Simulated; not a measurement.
# TiO₂: how the Seebeck coefficient falls with doping

TiO₂ in the tetragonal space group I4/m, a = 8.665 Å and c = 3.761 Å. The bands were computed in the unnamed code with PBEsol on 8 × 8 × 8 k-points. Transport follows from them with one relaxation time τ for all states and with bands that stay as they are when carriers are added.

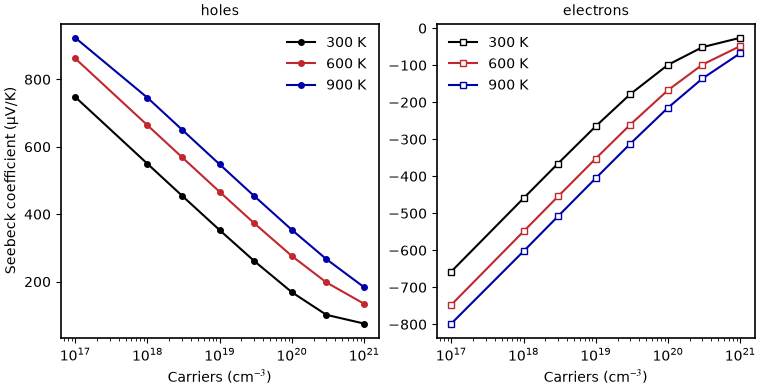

At 300 K and 10²⁰ carriers per cm³, S is 168 µV/K for holes and −99 µV/K for electrons. The larger value goes with the band edge that holds more states: the density-of-states masses at 300 K are 1.5 m_e for holes and 0.78 m_e for electrons, all valleys counted. Between 10¹⁸ and 10¹⁹ cm⁻³ |S| of holes falls by 197 µV/K, close to (k_B/e) ln 10 = 198 µV/K, the step per tenfold doping when carriers are few enough for Boltzmann statistics. From 10²⁰ to 10²¹ cm⁻³ |S| of holes falls by only 93 µV/K; at the heavier doping the Fermi level lies 0.19 eV inside the band. At every doping shown |S| is larger at 900 K than at 300 K. TiO₂ normally takes another structure (P4₂/mnm).

Measured cost of this study's runs, whether or not they are used above (unnamed code, PBEsol, TiO2, 12 atoms, cutoff 600 eV), all on 4 threads of Arm Neoverse V1, shared host:

| run | k-mesh | dense mesh | runs | wall time |
| --- | --- | --- | --- | --- |
| SCF | 6×6×6 | – | 1 | 11 s |
| cell relaxation | 8×8×8 | – | 2 | 2.1 to 5.5 min each |
| SCF, dense-mesh levels and bands, from a saved state | 8×8×8 | 8×8×8 | 1 | 37 s |
| SCF and states at listed k-points, from a saved state | 8×8×8 | – | 1 | 47 s |

Each time is that of one step. Some steps read the files of earlier runs, which need not all be listed here.
